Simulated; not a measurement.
# Single-point calculation, with input and output: ZnS

- system: ZnS (8 atoms in the cell)
- method: DFT r2SCAN, scalar-relativistic, plane waves, PAW, no spin polarisation

The structure derives from an entry of the Crystallography Open Database. It belongs to a series of runs on one base structure; here: all Zn atoms moved -0.125 Å, as atom 1 along Cartesian [0 0 1]. Figures and captions count atoms from 1; the log counts them from 0 in places.

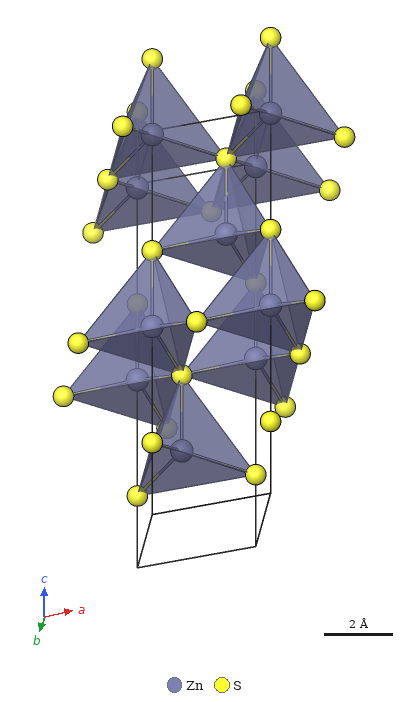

Fig. 1: The input geometry (polyhedral view of the cell of the calculation, seen at an oblique angle; polyhedra are completed across the faces of the cell). An atom can appear more than once, as a periodic image.

**The input**
```yaml
crystal:
  lattice:
    - [3.8087369152, 0.0, 0.0]
    - [-1.9043684576, 3.2984629249, 0.0]
    - [0.0, 0.0, 12.4664651431]
  atoms:
    - { symbol: Zn, position: [0.0, 0.0, -0.0099125077] }
    - { symbol: Zn, position: [0.0, 0.0, 0.4900874923] }
    - { symbol: Zn, position: [0.3333333333, 0.6666666667, 0.2400437173] }
    - { symbol: Zn, position: [0.6666666667, 0.3333333333, 0.7400437173] }
    - { symbol: S, position: [0.0, 0.0, 0.1872361436] }
    - { symbol: S, position: [0.0, 0.0, 0.6872361436] }
    - { symbol: S, position: [0.3333333333, 0.6666666667, 0.4375788466] }
    - { symbol: S, position: [0.6666666667, 0.3333333333, 0.9375788466] }
basis:
  ecutwfc: 500
kpoints:
  mp_grid: { grid: [6, 6, 2] }
hamiltonian:
  xc: r2scan
scf:
  occupations: { method: gaussian, width: 0.05 }
output:
  forces: true
  stress: true
  eigenvalues: true
  write_density: true
  write_potential: true
  elf: true
  volumetric_format: npy
```

Machine: 2 threads of Intel Xeon (Granite Rapids), 32 GiB of memory available, shared host.

Command:
```bash
dft run input.yaml --threads 2 --pin off --max-ram 5120MiB --backend cpu --events-out ev --progress --plain --runs-dir out
```

**Log**
```
Engine: dft, x86_64-unknown-linux-gnu
Pseudopotentials: kind: paw
Pseudopotential: Zn, paw, valence charge 12, recommended cutoff 500 eV (meta_gga), Zn.paw
Pseudopotential: S, paw, valence charge 6, recommended cutoff 500 eV (meta_gga), S.paw
Functional definition: r2SCAN
  parameter k0 = 0.174
  parameter k1 = 0.065
  parameter a1 = 4.9479
  exchange = r2scan_x(k0 = k0, k1 = k1, a1 = a1)
  correlation = r2scan_c
Crystal: 8 atoms, lattice volume = 156.616 Å³
Basis set: ecut = 500 eV, 3903 PW (Γ), exchange–correlation on 120×120×384 points (64 copies of the dense FFT grid, shifted against one another)
Bands: 44, of which v1, the nominal top of the filled ones, is band 36 counted from 1 (35 counted from 0)
Symmetry: 12 space group operations
Space group: P63mc (ITA 186), of the structure as read, at distance tolerance 5.4e-5 Å
k-points: 14 of 72
Non-local potential: Zn, projectors of the file, l = 0: 2, l = 1: 2, l = 2: 3, l = 3: 1
Non-local potential: S, projectors of the file, l = 0: 2, l = 1: 2, l = 2: 2
PAW form: soft (Blöchl's): semilocal exchange-correlation on the pseudo side does not see the compensation charge
PAW frozen core: Zn, regenerated for the run's functional (the file was generated under x = pbe(κ = 0.804, μ = 0.2195149727645171), c = pbe(β = 0.06672455060314922))
PAW frozen core: S, regenerated for the run's functional (the file was generated under x = pbe(κ = 0.804, μ = 0.2195149727645171), c = pbe(β = 0.06672455060314922))
PAW one-centre angular grid: Zn, 590 points (default); XC on 261 of its mesh's 2673 points in the sphere
PAW one-centre angular grid: S, 302 points (default); XC on 160 Gauss nodes
Initial density: superposition of atomic densities (neutral atoms: chi_scale 0, normalization atom), corrected by the library's trained network
Initial wavefunctions: pseudopotential atomic-orbital guess
Functional: x = r2scan, c = r2scan; τ floored in thin density (d = 2e-4 eV/Å³)
SCF iter   1: F=—  HF=-16933.643498 eV  |F-HF|=—  |Δ(HF+E_count)|=         —  Δρ=1.54e-2  dr2=1.85e-1  dr2_τ=2.76e-2  ethr=1.77e-3  ⟨swp⟩=9.0  Hψ=3002  notcnv=0
preconditioner: auto → Resta (q_TF=auto, 2.397 Å⁻¹)  ε∞=5.8  [insulator: Δε(μ)=2.692 eV  Ē_g=11.455 eV  σ=0.050 eV  W_gap=1.00  n_scr=38 (ndim 8)  ℏωp=25.2 eV  f_vac=0.034  D(μ)=0.00/eV (n_scr^D=0)  ε∞_Penn≈5.8]
SCF iter   2: F=—  HF=-16933.643717 eV  |F-HF|=—  |Δ(HF+E_count)|=   2.19e-4  Δρ=2.39e-3  dr2=5.40e-3  dr2_τ=1.05e-3  ethr=2.57e-4  ⟨swp⟩=2.9  Hψ=1279  notcnv=0  defer=41
SCF iter   3: F=—  HF=-16933.637342 eV  |F-HF|=—  |Δ(HF+E_count)|=   6.38e-3  Δρ=3.26e-3  dr2=7.76e-3  dr2_τ=5.78e-5  ethr=7.49e-6  ⟨swp⟩=2.0  Hψ=1099  notcnv=0  defer=41
SCF iter   4: F=—  HF=-16933.636733 eV  |F-HF|=—  |Δ(HF+E_count)|=   6.09e-4  Δρ=6.85e-4  dr2=3.98e-4  dr2_τ=1.49e-5  ethr=7.49e-6  ⟨swp⟩=2.0  Hψ=998  notcnv=0  defer=41
SCF iter   5: F=—  HF=-16933.636792 eV  |F-HF|=—  |Δ(HF+E_count)|=   5.94e-5  Δρ=1.60e-4  dr2=3.28e-5  dr2_τ=9.49e-7  ethr=5.53e-7  ⟨swp⟩=2.0  Hψ=1079  notcnv=0  defer=41
SCF iter   6: F=—  HF=-16933.636714 eV  |F-HF|=—  |Δ(HF+E_count)|=   7.82e-5  Δρ=4.77e-5  dr2=2.40e-6  dr2_τ=1.17e-8  ethr=4.56e-8  ⟨swp⟩=2.1  Hψ=1080  notcnv=0  defer=41
SCF iter   7: F=—  HF=-16933.636715 eV  |F-HF|=—  |Δ(HF+E_count)|=   1.01e-6  Δρ=2.69e-5  dr2=6.93e-7  dr2_τ=6.90e-9  ethr=3.34e-9  ⟨swp⟩=2.0  Hψ=1023  notcnv=0  defer=41
SCF iter   8: F=-16933.636715 eV  HF=-16933.636715 eV  |F-HF|=9.79e-9  |Δ(HF+E_count)|=   4.42e-7  Δρ=7.23e-6  dr2=7.38e-8  dr2_τ=1.29e-9  ethr=1.39e-10  ⟨swp⟩=12.2  Hψ=4876  notcnv=0
SCF 1 converged in 8 iterations: F = -16933.636715 eV  dr2 = 7.38e-8
  greatest PAW one-centre occupation: 0.984 electrons in one spin orbital (limit 2), on the Zn atom at site 1 (counted from 0), in its partial waves of l = 2
```

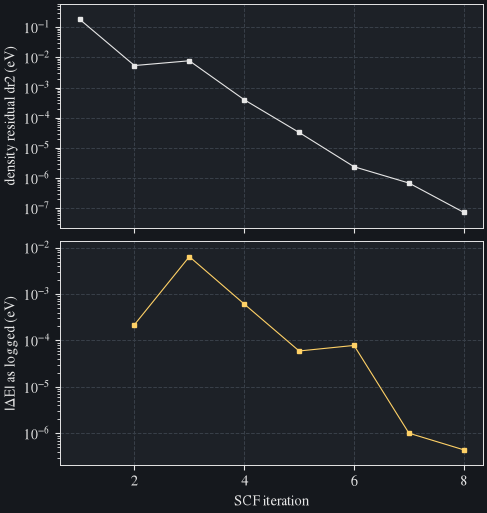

Fig. 2: Convergence of the self-consistent field: density residual dr2 and size of the energy change against the SCF iteration. The residual falls almost steadily, with no more than small rises.

```
SCF converged after 8 iterations
Free energy (F): -16933.636715 eV
Harris-Foulkes:  -16933.636715 eV  (|F-HF|=9.79e-9)
Internal energy: -16933.636715 eV  (E = F + TS)
E sigma→0 (E₀):  -16933.636715 eV
Fermi energy:    7.020646 eV
--- Per-component energies (eV) ---
  E_band       = -5.913389
  E_kinetic    = 950.803665
  E_local      = -8179.389553  (includes V_loc(G=0)·N_el)
  E_nonlocal   = 2586.260993
  E_hartree    = 3431.943862
  E_xc         = -863.434027
  E_vxc        = -593.289776  (∫ρ·V_xc dr)
  E_paw        = -9839.382363  (= ΣΔE_a)
  E_vpaw       = -1663.541864  (= ΣTr[D̂ρ^β])
  E_aug_tail   = -0.000245  (compensation charges beyond the density's cutoff)
  E_vtau       = 29.351407  (kinetic-family band-sum trace: ∫τ·v_τ [+ j·A + Jᵃ·Aᵃ] dr)
  E_ewald      = -5019.269504
  E_core_change = -1.169542  (= ΣΔE_core)
  E_smearing   = -0.000000  (= −TS)
  E_closure    = 0.000000  (closes the sum)
  Σ components = -16933.636715   (vs F -16933.636715, Δ=0.00e0)
--- Forces (eV/Å), atoms counted from 1 ---
  atom   1  Zn     0.00000000     0.00000000     0.54219079
  atom   2  Zn     0.00000000    -0.00000000     0.54219079
  atom   3  Zn     0.00000000     0.00000000     0.54477963
  atom   4  Zn     0.00000000    -0.00000000     0.54477963
  atom   5  S      0.00000000    -0.00000000    -0.55091772
  atom   6  S      0.00000000     0.00000000    -0.55091772
  atom   7  S      0.00000000     0.00000000    -0.53606249
  atom   8  S     -0.00000000    -0.00000000    -0.53606249
  max |Σ_I F_I| component: 1.96e-5 eV/Å
--- Stress (GPa, compression-positive) ---
        1.792368      -0.000000      -0.000000
        0.000000       1.792368       0.000000
       -0.000000       0.000000      -2.049953
  P = ⅓ Tr σ = 0.5116 GPa (5.116 kbar)
--- Band table (eV; the first three rows and the last of 14) ---
  k-point 0: bands = ["-8.1411", "-7.7302", "-7.7117", "-7.2257", "-0.9862", "-0.9862", "-0.9631", "-0.9631", "-0.9391", "-0.9391", "-0.9178", "-0.9178", "-0.8228", "-0.7783", "-0.7593", "-0.4072", "-0.4072", "-0.3967", "-0.3967", "-0.3662", "-0.3662", "-0.3498", "-0.3498", "-0.1796", "0.4804", "2.8797", "2.8994", "4.7685", "4.7685", "5.1318", "5.1318", "5.1535", "5.1535", "5.5610", "5.5610", "5.6585", "8.3828", "9.1388", "9.4255", "9.7099", "12.4194", "12.4194", "12.5773", "12.6052"]
  k-point 1: bands = ["-8.0243", "-8.0243", "-7.3804", "-7.3804", "-0.9770", "-0.9770", "-0.9770", "-0.9770", "-0.9261", "-0.9261", "-0.9261", "-0.9261", "-0.8208", "-0.8208", "-0.5441", "-0.5441", "-0.4026", "-0.4026", "-0.4026", "-0.4026", "-0.3574", "-0.3574", "-0.3574", "-0.3574", "1.3489", "1.3489", "4.6065", "4.6065", "4.8744", "4.8744", "4.8744", "4.8744", "5.4328", "5.4328", "5.4328", "5.4328", "9.1430", "9.1430", "9.3068", "9.3068", "12.3613", "12.3613", "12.5375", "12.5375"]
  k-point 2: bands = ["-7.9488", "-7.5702", "-7.5514", "-7.1140", "-0.9923", "-0.9662", "-0.9494", "-0.9346", "-0.9059", "-0.9003", "-0.8811", "-0.8539", "-0.7873", "-0.7517", "-0.7258", "-0.4481", "-0.4289", "-0.4174", "-0.3898", "-0.3821", "-0.3683", "-0.3571", "-0.3412", "-0.1075", "0.7506", "2.7293", "2.7669", "3.5395", "4.0730", "4.1761", "4.3261", "4.3639", "4.7683", "4.7817", "5.2827", "5.4505", "9.4864", "10.1125", "10.3546", "10.7144", "11.6488", "11.7326", "12.1662", "12.7574"]
  k-point 13: bands = ["-6.9323", "-6.9323", "-6.9093", "-6.9093", "-0.8157", "-0.8157", "-0.7048", "-0.7048", "-0.6851", "-0.6851", "-0.6349", "-0.6349", "-0.5085", "-0.5085", "-0.4806", "-0.4806", "-0.4293", "-0.4293", "-0.4091", "-0.4091", "-0.1052", "-0.1052", "-0.0785", "-0.0785", "0.7805", "0.7805", "0.9221", "0.9221", "2.0673", "2.0673", "2.6573", "2.6573", "3.9123", "3.9123", "4.0325", "4.0325", "10.5299", "10.5299", "11.3580", "11.3580", "12.3159", "12.3159", "12.8563", "12.8563"]
```

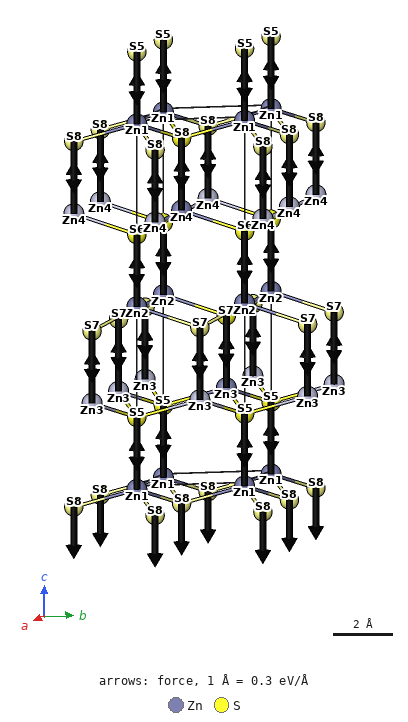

Fig. 3: Forces on the atoms as black arrows (ball-and-stick view of the cell of the calculation, seen slightly off an axis; neighbours outside the cell are drawn fainter; atoms are numbered from 1 in the order of the input). The largest act on S5, S6 (0.55 eV/Å); all 4 Zn atoms (0.54 eV/Å); S7, S8 (0.54 eV/Å). The geometry is not a stationary point of this energy.

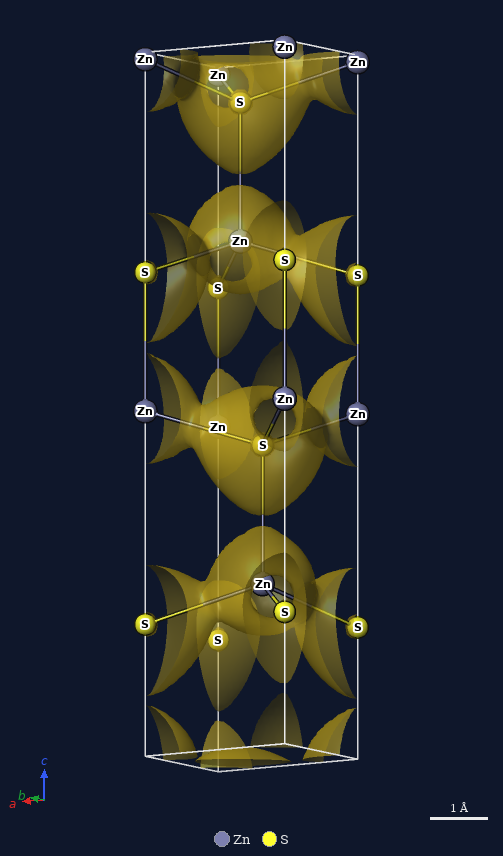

Fig. 4: Isosurface of the valence pseudo-density at 0.4 e/Å³ (yellow), seen at an oblique angle. Sticks mark near contacts. The outline is the cell set on symmetry axes. At this value the density is joined into sheets; it holds about 80 % of the electrons treated as valence. It is pinched off along the Zn–S (2.46 Å) contacts. On the grid the lowest density along these lines, outside the cores, is 0.51 e/Å³ (Zn–S, 2.29 Å) and 0.34 e/Å³ (Zn–S, 2.46 Å). In a PAW calculation such maps are meaningful between the atoms, not at the nuclei.

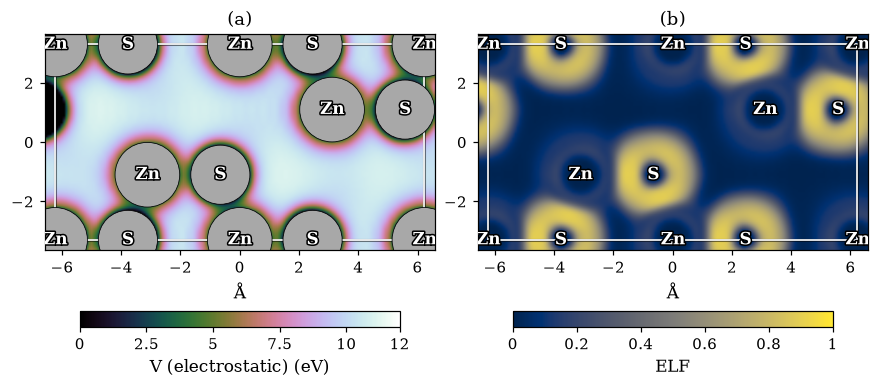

Fig. 5: (a) electrostatic potential (local pseudopotential plus Hartree) felt by an electron; (b) electron localisation function on the (110) plane of the conventional cell. Grey discs, where drawn, cover atomic cores. Zn–S (2.29 Å): the ELF is about 0.60 at the midpoint. Zn–S (2.46 Å): the ELF is about 0.55 at the midpoint. Outside the cores the potential energy rises away from the atoms and is highest about 2.2 Å from the nearest atoms; outside the discs it spans about 10 eV, and its zero is arbitrary.

**Summary**

| quantity | value |
| --- | --- |
| outcome | converged |
| space group (tolerance 0.01 Å) | P6₃mc (186) |
| electrons treated | 72 |
| free energy | −16933.6367 eV |
| Fermi energy | 7.021 eV |
| gap on the k-point mesh | 2.72 eV |
| pressure | 0.51 GPa |
| largest force (length of the vector) | 0.551 eV/Å |
| wall time | 5.7 s (CPU time 11 s) |
| peak memory | 0.78 GiB |
